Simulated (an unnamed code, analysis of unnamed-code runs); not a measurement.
# Migration in Be2C (Fm-3m): V_Be hop (3.1 Å), charge −2, part 3 of 4

Aim: the barrier of one jump in Be2C (Fm-3m) at charge −2: V_Be hop (3.1 Å). The model is a cell of 48 host atoms with 1 Be taken out; Be is the atom that moves.

unnamed code; plane-wave PAW DFT, PBE; nudged elastic band between two relaxed defect structures at fixed charge in a uniform background.

So far: The starting structure; Relaxation of the start point, charge −2; Relaxation of the end point, charge −2.

## (4) Nudged elastic band, charge −2

3 movable images are laid between the ends on straight lines. Each image feels the true force across the path and a spring force along it. The highest image is set to climb to the top of the path.

This step: plane-wave PAW DFT, PBE; nudged elastic band between two relaxed defect structures at fixed charge in a uniform background.

qm2.neb/input.yaml

```yaml
crystal:
  lattice:
    - [-4.32839412, 4.32839412, 4.32839412]
    - [4.32839412, -4.32839412, 4.32839412]
    - [4.32839412, 4.32839412, -4.32839412]
  atoms:
    - { symbol: Be, position: [0.00599238, 0.00263081, 0.25583742] }
    - { symbol: Be, position: [0.00598544, 0.25566463, 0.00280655] }
    - { symbol: Be, position: [-0.00241329, 0.50028258, 0.74505928] }
    - { symbol: Be, position: [-0.00244377, 0.74487822, 0.50040662] }
    - { symbol: Be, position: [0.25057556, 0.00025289, 0.00039793] }
    - { symbol: Be, position: [0.2505969, 0.2472347, 0.74504673] }
    - { symbol: Be, position: [0.25058898, 0.74484887, 0.24739438] }
    - { symbol: Be, position: [0.50362185, -0.00211437, 0.75345181] }
    - { symbol: Be, position: [0.49518716, 0.24724237, 0.50041301] }
    - { symbol: Be, position: [0.49522941, 0.50026816, 0.24744644] }
    - { symbol: Be, position: [0.50359525, 0.7532923, -0.00196477] }
    - { symbol: Be, position: [0.75059335, 0.00028646, 0.50043338] }
    - { symbol: Be, position: [0.75296645, 0.25563147, 0.25580211] }
    - { symbol: Be, position: [0.75059442, 0.5002603, 0.00044261] }
    - { symbol: Be, position: [0.74820253, 0.75324047, 0.75343767] }
    - { symbol: Be, position: [0.00056106, 0.00025789, 0.7504111] }
    - { symbol: Be, position: [0.01847332, 0.26812915, 0.50046783] }
    - { symbol: Be, position: [0.01846235, 0.50025496, 0.26827745] }
    - { symbol: Be, position: [0.00057891, 0.75026287, 0.00043058] }
    - { symbol: Be, position: [0.25060891, -0.00314014, 0.50043735] }
    - { symbol: Be, position: [0.25058066, 0.26807631, 0.26824289] }
    - { symbol: Be, position: [0.25063251, 0.50027205, -0.0029459] }
    - { symbol: Be, position: [0.25057082, 0.73242274, 0.7325589] }
    - { symbol: Be, position: [0.50056924, 0.00025836, 0.25039539] }
    - { symbol: Be, position: [0.50059935, 0.25025354, 0.00042894] }
    - { symbol: Be, position: [0.48276229, 0.50023536, 0.73262124] }
    - { symbol: Be, position: [0.48277144, 0.73243242, 0.50044105] }
    - { symbol: Be, position: [0.75399978, 0.0036426, 0.00382799] }
    - { symbol: Be, position: [0.75056299, 0.25025509, 0.75040839] }
    - { symbol: Be, position: [0.74721919, 0.50025258, 0.50043398] }
    - { symbol: Be, position: [0.75057276, 0.75027303, 0.25041405] }
    - { symbol: C, position: [0.00166151, 0.00272491, 0.00289756] }
    - { symbol: C, position: [0.00201499, 0.25170061, 0.74936421] }
    - { symbol: C, position: [-0.01392688, 0.5002629, 0.5004321] }
    - { symbol: C, position: [0.00200994, 0.74916919, 0.25183478] }
    - { symbol: C, position: [0.25061036, -0.00223945, 0.74902041] }
    - { symbol: C, position: [0.25061833, 0.23576155, 0.50043217] }
    - { symbol: C, position: [0.25062732, 0.50024465, 0.23593756] }
    - { symbol: C, position: [0.25059422, 0.74885257, -0.00211074] }
    - { symbol: C, position: [0.49917907, -0.00226191, 0.50039811] }
    - { symbol: C, position: [0.49952465, 0.25167288, 0.25184353] }
    - { symbol: C, position: [0.49917546, 0.50025838, -0.00210089] }
    - { symbol: C, position: [0.51511121, 0.76474759, 0.76492139] }
    - { symbol: C, position: [0.75311031, 0.00276937, 0.2515149] }
    - { symbol: C, position: [0.75307721, 0.25132776, 0.00290393] }
    - { symbol: C, position: [0.74807338, 0.50025929, 0.74902357] }
    - { symbol: C, position: [0.74809515, 0.748834, 0.50040427] }
total_charge: -2
basis:
  ecutwfc: 420
  xc_grid: 2
hamiltonian:
  xc: pbe
kpoints:
  mp_grid: { grid: [1, 1, 1] }
scf:
  occupations: { method: fixed }
  max_iter: 80
output:
  forces: true
neb:
  images: 3
  f_tol: 0.03
  climbing: true
  initial_path: linear
  max_iterations: 45
  order_check: false
  final_atoms:
    - { symbol: Be, position: [-0.00071448, -0.00398209, 0.24214998] }
    - { symbol: Be, position: [0.25233431, 0.50210711, 0.49520975] }
[... 4 atom lines left out ...]
    - { symbol: Be, position: [0.25232464, 0.74669326, 0.25060272] }
[... 9 atom lines left out ...]
    - { symbol: Be, position: [-0.00069725, 0.24907364, 0.49413691] }
    - { symbol: Be, position: [-0.00070591, 0.48118316, 0.22971529] }
[... 2 atom lines left out ...]
    - { symbol: Be, position: [0.23143039, 0.24907045, 0.22972938] }
[... 5 atom lines left out ...]
    - { symbol: Be, position: [0.50271088, 0.75249236, 0.50100844] }
    - { symbol: Be, position: [0.76715222, 0.01692704, -0.00242736] }
[... 3 atom lines left out ...]
    - { symbol: C, position: [-0.00070683, -0.01549357, -0.00244214] }
[... 1 atom line left out ...]
    - { symbol: C, position: [-0.0007041, 0.49766689, 0.495054] }
[... 2 atom lines left out ...]
    - { symbol: C, position: [0.24788968, 0.24906592, 0.49502983] }
    - { symbol: C, position: [0.26382337, 0.51359585, 0.26210126] }
[... 6 atom lines left out ...]
    - { symbol: C, position: [0.73476733, 0.24906776, -0.00244253] }
[... 1 atom line left out ...]
    - { symbol: C, position: [0.75040305, 0.75159019, 0.50006543] }
```

Run with:

```
$ dft run input.yaml --threads 4 --pin off --max-ram 7536MiB --backend cpu --events-out ev --progress --plain --runs-dir out
```

Numbers of over 12 decimals in the logs are rounded to 6 here.

Output:

```text
[...]
Warning: neb: disabling space-group detection — the band's intermediate images generally break the endpoint symmetry, so no spatial operation reduces the k-mesh or symmetrises the density, except that a semilocal band can use its path's symmetry ahead of [...]
[...]
parallel-image band execution: 3 concurrent image workers
NEB image 0
Crystal: 47 atoms, lattice volume = 324.370 Å³
Basis set: ecut = 420 eV, 6363 PW (Γ), exchange–correlation on 108×108×108 points (8 copies of the dense FFT grid, shifted against one another)
Bands: 111, of which v1, the nominal top of the filled ones, is band 64 counted from 1 (63 counted from 0)
Symmetry: 1 space group operations
k-points: 1
[...]
SCF iter   1: F=—  HF=-6877.890870 eV  |F-HF|=—  |Δ(HF+E_count)|=         —  Δρ=4.61e-3  dr2=1.05e-1  ethr=1.77e-3  ⟨swp⟩=4.0  Hψ=429  notcnv=0  defer=44
[...]
SCF iter   7: F=-6877.870875 eV  HF=-6877.870875 eV  |F-HF|=4.15e-9  |Δ(HF+E_count)|=   2.80e-8  Δρ=2.18e-6  dr2=1.38e-8  ethr=7.81e-11  ⟨swp⟩=5.0  Hψ=308  notcnv=0
SCF 1 converged in 7 iterations: F = -6877.870875 eV  dr2 = 1.38e-8
[...]
NSCF: frozen V_eff on 1 k-points
NEB image 4
SCF iter   1: F=—  HF=-6877.890638 eV  |F-HF|=—  |Δ(HF+E_count)|=         —  Δρ=4.60e-3  dr2=1.05e-1  ethr=1.77e-3  ⟨swp⟩=4.0  Hψ=429  notcnv=0  defer=44
[...]
SCF iter   7: F=-6877.870888 eV  HF=-6877.870888 eV  |F-HF|=4.17e-9  |Δ(HF+E_count)|=   3.26e-8  Δρ=2.23e-6  dr2=1.42e-8  ethr=7.81e-11  ⟨swp⟩=5.0  Hψ=307  notcnv=0
SCF 2 converged in 7 iterations: F = -6877.870888 eV  dr2 = 1.42e-8
[...]
NEB end point (image 0): max|allowed force component| = 7.991e-3 eV/Å (the criterion of neb.relax_end_points is 1.000e-2)
NEB end point (image 4): max|allowed force component| = 3.730e-3 eV/Å (the criterion of neb.relax_end_points is 1.000e-2)
NEB image 1
SCF iter   1: F=—  HF=-6873.147640 eV  |F-HF|=—  |Δ(HF+E_count)|=         —  Δρ=6.38e-3  dr2=2.38e-1  ethr=1.77e-3  ⟨swp⟩=7.0  Hψ=429  notcnv=0  defer=44
[...]
SCF iter   7: F=-6873.087689 eV  HF=-6873.087689 eV  |F-HF|=6.97e-9  |Δ(HF+E_count)|=   1.66e-7  Δρ=3.22e-6  dr2=3.58e-8  ethr=7.81e-11  ⟨swp⟩=5.0  Hψ=311  notcnv=0
SCF 3 converged in 7 iterations: F = -6873.087689 eV  dr2 = 3.58e-8
NEB image 2
SCF iter   1: F=—  HF=-6864.250387 eV  |F-HF|=—  |Δ(HF+E_count)|=         —  Δρ=1.09e-2  dr2=6.85e-1  ethr=1.77e-3  ⟨swp⟩=5.0  Hψ=511  notcnv=0  defer=44
[...]
SCF iter   7: F=-6864.046640 eV  HF=-6864.046640 eV  |F-HF|=2.10e-8  |Δ(HF+E_count)|=   6.42e-7  Δρ=4.59e-6  dr2=6.15e-8  ethr=7.81e-11  ⟨swp⟩=4.0  Hψ=360  notcnv=0
SCF 4 converged in 7 iterations: F = -6864.046640 eV  dr2 = 6.15e-8
NEB image 3
SCF iter   1: F=—  HF=-6873.148704 eV  |F-HF|=—  |Δ(HF+E_count)|=         —  Δρ=6.39e-3  dr2=2.38e-1  ethr=1.77e-3  ⟨swp⟩=7.0  Hψ=445  notcnv=0  defer=44
[...]
SCF iter   7: F=-6873.088644 eV  HF=-6873.088644 eV  |F-HF|=7.66e-9  |Δ(HF+E_count)|=   1.42e-7  Δρ=3.22e-6  dr2=3.52e-8  ethr=7.81e-11  ⟨swp⟩=5.0  Hψ=312  notcnv=0
SCF 5 converged in 7 iterations: F = -6873.088644 eV  dr2 = 3.52e-8
NEB iter   1: max|band force component| = 3.473e1 eV/Å  barrier→ = 13.8242 eV  barrier← = 13.8242 eV  Δτ_max = 0.1967 Å  (35 SCF iters)
NEB image 1
[...]
iter 1 solved again at ethr=3.31e-4 eV; its pass at ethr=3.10e-3 eV (dr2=4.24e-1 eV) is discarded
[...]
SCF iter   7: F=-6875.197877 eV  HF=-6875.197877 eV  |F-HF|=1.47e-8  |Δ(HF+E_count)|=   6.62e-8  Δρ=2.85e-6  dr2=3.10e-8  ethr=7.81e-11  ⟨swp⟩=4.0  Hψ=295  notcnv=0
SCF 6 converged in 7 iterations: F = -6875.197877 eV  dr2 = 3.10e-8
NEB image 2
[...]
SCF iter   8: F=-6871.110558 eV  HF=-6871.110558 eV  |F-HF|=1.46e-9  |Δ(HF+E_count)|=   2.50e-8  Δρ=1.33e-6  dr2=7.99e-9  ethr=7.81e-11  ⟨swp⟩=4.0  Hψ=256  notcnv=0
SCF 7 converged in 8 iterations: F = -6871.110558 eV  dr2 = 7.99e-9
NEB image 3
[...]
SCF iter   7: F=-6875.198681 eV  HF=-6875.198681 eV  |F-HF|=1.49e-8  |Δ(HF+E_count)|=   6.60e-8  Δρ=2.85e-6  dr2=3.09e-8  ethr=7.81e-11  ⟨swp⟩=4.0  Hψ=295  notcnv=0
SCF 8 converged in 7 iterations: F = -6875.198681 eV  dr2 = 3.09e-8
NEB iter   2: max|band force component| = 1.259e1 eV/Å  barrier→ = 6.7603 eV  barrier← = 6.7603 eV  Δτ_max = 0.1896 Å  (22 SCF iters)
NEB image 1
[...]
SCF iter   7: F=-6876.263953 eV  HF=-6876.263953 eV  |F-HF|=3.72e-10  |Δ(HF+E_count)|=   1.14e-8  Δρ=2.72e-6  dr2=2.50e-8  ethr=7.81e-11  ⟨swp⟩=4.0  Hψ=307  notcnv=0
SCF 9 converged in 7 iterations: F = -6876.263953 eV  dr2 = 2.50e-8
NEB image 2
[...]
SCF iter   7: F=-6873.816178 eV  HF=-6873.816178 eV  |F-HF|=3.24e-8  |Δ(HF+E_count)|=   9.06e-8  Δρ=3.85e-6  dr2=5.84e-8  ethr=7.81e-11  ⟨swp⟩=4.0  Hψ=307  notcnv=0
SCF 10 converged in 7 iterations: F = -6873.816178 eV  dr2 = 5.84e-8
NEB image 3
[...]
SCF iter   7: F=-6876.264175 eV  HF=-6876.264175 eV  |F-HF|=5.77e-10  |Δ(HF+E_count)|=   9.53e-9  Δρ=2.73e-6  dr2=2.56e-8  ethr=7.81e-11  ⟨swp⟩=4.0  Hψ=307  notcnv=0
SCF 11 converged in 7 iterations: F = -6876.264175 eV  dr2 = 2.56e-8
NEB iter   3: max|band force component| = 6.491e0 eV/Å  barrier→ = 4.0547 eV  barrier← = 4.0547 eV  Δτ_max = 0.0959 Å  (21 SCF iters)
[...]
NEB iter   4: max|band force component| = 3.138e0 eV/Å  barrier→ = 3.3852 eV  barrier← = 3.3852 eV  Δτ_max = 0.0669 Å  (18 SCF iters)
[...]
NEB iter   5: max|band force component| = 1.543e0 eV/Å  barrier→ = 3.1348 eV  barrier← = 3.1348 eV  Δτ_max = 0.0638 Å  (18 SCF iters)
[...]
NEB iter   6: max|band force component| = 7.127e-1 eV/Å  barrier→ = 3.0237 eV  barrier← = 3.0237 eV  Δτ_max = 0.0603 Å  (16 SCF iters)
[...]
NEB iter   7: max|band force component| = 2.596e-1 eV/Å  barrier→ = 2.9612 eV  barrier← = 2.9612 eV  CI = image 2  Δτ_max = 0.0343 Å  (16 SCF iters)
[...]
NEB iter   8: max|band force component| = 3.919e-1 eV/Å  barrier→ = 2.9533 eV  barrier← = 2.9534 eV  CI = image 2  Δτ_max = 0.0170 Å  (16 SCF iters)
[...]
NEB iter   9: max|band force component| = 2.008e-1 eV/Å  barrier→ = 2.9421 eV  barrier← = 2.9421 eV  CI = image 2  Δτ_max = 0.0164 Å  (15 SCF iters)
NEB image 1
[...]
SCF iter   4: F=-6876.437725 eV  HF=-6876.437725 eV  |F-HF|=3.58e-8  |Δ(HF+E_count)|=   8.53e-8  Δρ=5.22e-6  dr2=8.03e-8  ethr=7.81e-11  ⟨swp⟩=4.0  Hψ=307  notcnv=0
SCF 30 converged in 4 iterations: F = -6876.437725 eV  dr2 = 8.03e-8
NEB image 2
[...]
SCF iter   5: F=-6874.935164 eV  HF=-6874.935164 eV  |F-HF|=1.36e-9  |Δ(HF+E_count)|=   6.86e-8  Δρ=3.20e-6  dr2=2.19e-8  ethr=7.81e-11  ⟨swp⟩=4.0  Hψ=307  notcnv=0
SCF 31 converged in 5 iterations: F = -6874.935164 eV  dr2 = 2.19e-8
NEB image 3
[...]
SCF iter   4: F=-6876.437935 eV  HF=-6876.437935 eV  |F-HF|=3.61e-8  |Δ(HF+E_count)|=   8.60e-8  Δρ=5.23e-6  dr2=8.07e-8  ethr=7.81e-11  ⟨swp⟩=4.0  Hψ=307  notcnv=0
SCF 32 converged in 4 iterations: F = -6876.437935 eV  dr2 = 8.07e-8
NEB image 1
[...]
NEB image 3
[...]
NEB image 2
[...]
the band table was solved once a step of the walk had ended and its energy, with any forces and stress, was formed, with the checks that follow a solve (687 applications of the Hamiltonian). They found nothing against the state; [...]
NEB iter  10: max|band force component| = 1.926e-2 eV/Å  barrier→ = 2.9357 eV  barrier← = 2.9357 eV  CI = image 2  Δτ_max = 0.0000 Å  (13 SCF iters)
SCF converged after 5 iterations
Free energy (F): -6874.935164 eV
[...]
Internal energy: -6874.935164 eV  (E = F + TS)
E sigma→0 (E₀):  -6874.935164 eV
Fermi energy:    9.516928 eV
[...]
--- Forces (eV/Å), atoms counted from 1 ---
  atom   1  Be     0.00340474    -0.00337334     0.00045980
  atom   2  Be    -0.00006405     0.00005882     0.00502330
  [... 14 atoms left out ...]
  atom  17  Be    -0.00024918    -0.00026352    -0.00224072
  atom  18  Be     0.01059363    -0.01062715     0.00322681
  [... 2 atoms left out ...]
  atom  21  Be    -0.01077358     0.01070931     0.00295141
  [... 5 atoms left out ...]
  atom  27  Be    -0.00866682    -0.00867946     0.00259101
  [... 4 atoms left out ...]
  atom  32  C     -0.00948652     0.01325846    -0.00345449
  [... 1 atom left out ...]
  atom  34  C      0.00957321    -0.01318899    -0.00341066
  [... 2 atoms left out ...]
  atom  37  C     -0.01322370     0.00941420    -0.00332813
  atom  38  C      0.00015457    -0.00004484    -0.00284015
  [... 6 atoms left out ...]
  atom  45  C      0.01322526    -0.00957113    -0.00355288
  [... 2 atoms left out ...]
  max |Σ_I F_I| component: 8.68e-5 eV/Å
--- Band table (eV) ---
[...]
this run last wrote the band of iteration 10 to <dir>
--- NEB band (5 images, 10 band iterations, 190 SCF iterations) ---
  forward barrier  = 2.935711 eV
  backward barrier = 2.935724 eV
  climbing image's point = of an order that was not read
  energies are F+E_penalty+E_count in eV, relative to image 0
  image     s (Å)  Δ vs image 0  max|band force component| (eV/Å)
      0    0.0000      0.000000                                 —
      1    0.9283      1.433150                          7.612e-3
  *   2    1.8566      2.935711                          1.926e-2
      3    2.7850      1.432939                          7.610e-3
      4    3.7134     -0.000013                                 —
  climbing-image geometry (image 2):
  cell:  # Å, volume = 324.3698 Å³
    - [-4.32839412, 4.32839412, 4.32839412]
    - [4.32839412, -4.32839412, 4.32839412]
    - [4.32839412, 4.32839412, -4.32839412]
  atoms:
    - { symbol: Be, position: [0.003830, -0.003841, 0.248996] }
    - { symbol: Be, position: [0.046028, 0.295750, 0.248997] }
    - { symbol: Be, position: [0.000549, 0.498440, 0.743035] }
    - { symbol: Be, position: [0.000564, 0.755809, 0.506236] }
    - { symbol: Be, position: [0.248851, -0.006958, -0.008241] }
    - { symbol: Be, position: [0.248723, 0.250267, 0.743035] }
    - { symbol: Be, position: [0.257579, 0.746451, 0.248997] }
    - { symbol: Be, position: [0.506511, 0.004401, 0.754957] }
    - { symbol: Be, position: [0.506089, 0.250280, 0.506235] }
    - { symbol: Be, position: [0.496736, 0.507298, 0.248995] }
    - { symbol: Be, position: [0.499972, 0.749689, -0.004425] }
    - { symbol: Be, position: [0.753394, 0.003111, 0.502418] }
    - { symbol: Be, position: [0.746437, 0.253544, 0.248996] }
    - { symbol: Be, position: [0.743323, 0.498569, -0.008245] }
    - { symbol: Be, position: [0.754685, 0.756229, 0.754958] }
    - { symbol: Be, position: [0.003434, 0.023668, 0.769518] }
    - { symbol: Be, position: [0.008921, 0.258638, 0.502669] }
    - { symbol: Be, position: [0.001939, 0.522792, 0.248996] }
    - { symbol: Be, position: [0.003018, 0.750475, -0.000615] }
    - { symbol: Be, position: [0.252630, 8.654251480894048e-5, 0.498608] }
    - { symbol: Be, position: [0.273076, 0.251668, 0.248997] }
    - { symbol: Be, position: [0.230970, 0.480688, -0.006378] }
    - { symbol: Be, position: [0.253429, 0.732629, 0.728474] }
    - { symbol: Be, position: [0.501275, -0.002083, 0.248996] }
    - { symbol: Be, position: [0.500758, 0.252736, -0.000615] }
    - { symbol: Be, position: [0.482910, 0.503147, 0.728472] }
    - { symbol: Be, position: [0.486343, 0.736060, 0.504369] }
    - { symbol: Be, position: [0.755250, 0.004966, -0.004675] }
    - { symbol: Be, position: [0.773951, 0.253151, 0.769518] }
    - { symbol: Be, position: [0.750368, 0.502346, 0.498607] }
    - { symbol: Be, position: [0.748201, 0.750994, 0.248996] }
    - { symbol: C, position: [0.006964, -0.000961, 0.008066] }
    - { symbol: C, position: [0.002925, 0.252643, 0.734228] }
    - { symbol: C, position: [-0.009749, 0.497610, 0.489924] }
    - { symbol: C, position: [0.001237, 0.752836, 0.248997] }
    - { symbol: C, position: [0.253601, 0.003317, 0.748997] }
    - { symbol: C, position: [0.247895, 0.239969, 0.489928] }
    - { symbol: C, position: [0.255430, 0.505145, 0.248996] }
    - { symbol: C, position: [0.249104, 0.746649, -0.004106] }
    - { symbol: C, position: [0.502207, -0.000250, 0.502099] }
    - { symbol: C, position: [0.503117, 0.250952, 0.248996] }
    - { symbol: C, position: [0.496933, 0.498822, -0.004106] }
    - { symbol: C, position: [0.517695, 0.767412, 0.763765] }
    - { symbol: C, position: [0.752360, 0.002077, 0.248997] }
    - { symbol: C, position: [0.749324, 0.256684, 0.008068] }
    - { symbol: C, position: [0.753601, 0.503318, 0.748996] }
    - { symbol: C, position: [0.750034, 0.751924, 0.502099] }
```

Wall time 36 s (4 threads of Arm Neoverse V1, shared host); peak memory 0.83 GiB; 1.8 min of CPU time.

In the SCF lines HF is the Harris–Foulkes energy and dr2 the Hartree energy of the density residual, in eV; the loop may stop once dr2 is under the threshold and the program's other checks hold. Hψ counts applications of the Hamiltonian.

The path, image by image:

| image | path (Å) | energy (eV) | Be2: x, y, z (Å) |
| --- | --- | --- | --- |
| 0 | 0.000 | 0.0000 | 1.093, -1.069, 1.120 |
| 1 | 0.928 | 1.4331 | 1.579, -0.583, 0.697 |
| 2 | 1.857 | 2.9357 | 2.159, -0.003, 0.402 |
| 3 | 2.785 | 1.4329 | 2.739, 0.577, 0.698 |
| 4 | 3.713 | 0.0000 | 3.225, 1.062, 1.122 |

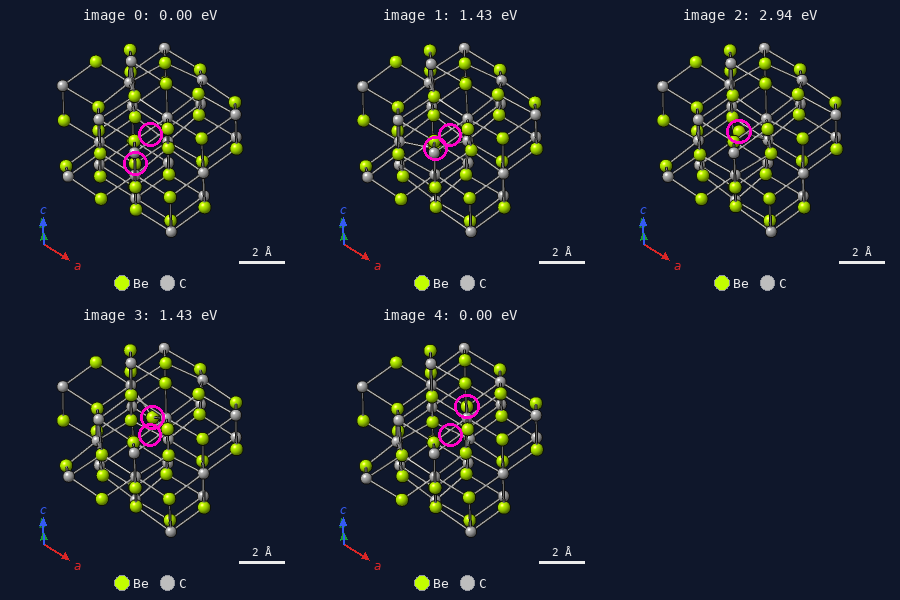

Images along the path; Be2 is ringed. A ring with no atom in it marks the middle of the ideal hop.

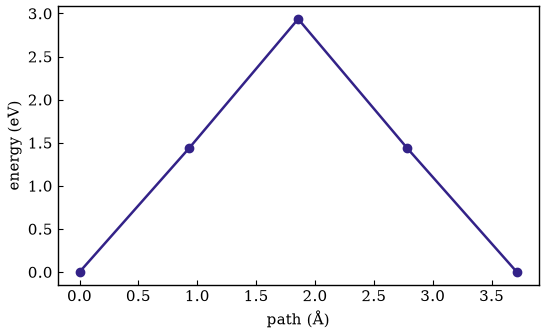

Energy along the path.

This step gave:

```yaml
free_energy: -6874.9352 eV
barrier_forward: 2.936 eV
barrier_backward: 2.936 eV
end_less_start: -1.32e-5 eV
hop_length: 3.014 Å
```

Track of the atom that was set to move:

| image | x (Å) | y (Å) | z (Å) | nearest neighbour | distance (Å) |
| --- | --- | --- | --- | --- | --- |
| 0 | 1.093 | -1.069 | 1.12 | C | 1.807 |
| 1 | 1.579 | -0.583 | 0.697 | C | 1.696 |
| 2 | 2.159 | -0.003 | 0.402 | C | 1.813 |
| 3 | 2.739 | 0.577 | 0.698 | C | 1.696 |
| 4 | 3.225 | 1.062 | 1.122 | C | 1.807 |

The band met its tolerance of 0.03 eV/Å after 10 iterations, with image 2 on top (the start counts as 0). Be2, which moves farthest between the ends, has 4 C at 1.81 to 1.89 Å nearest at the start and 1 C at 1.81 Å and 2 Be at 1.84 Å at the top.

(Continued in part 4 of 4.)

[Logs are printed without paths, hosts, clocks, repeated set-up lines and the standing remarks that a program may print on its own settings, such as how far it seeks lower states.]

[Hosts, paths, dates, database ids (printed as entryN), source tags and the programs' standing remarks are cut or masked in the printed files.]
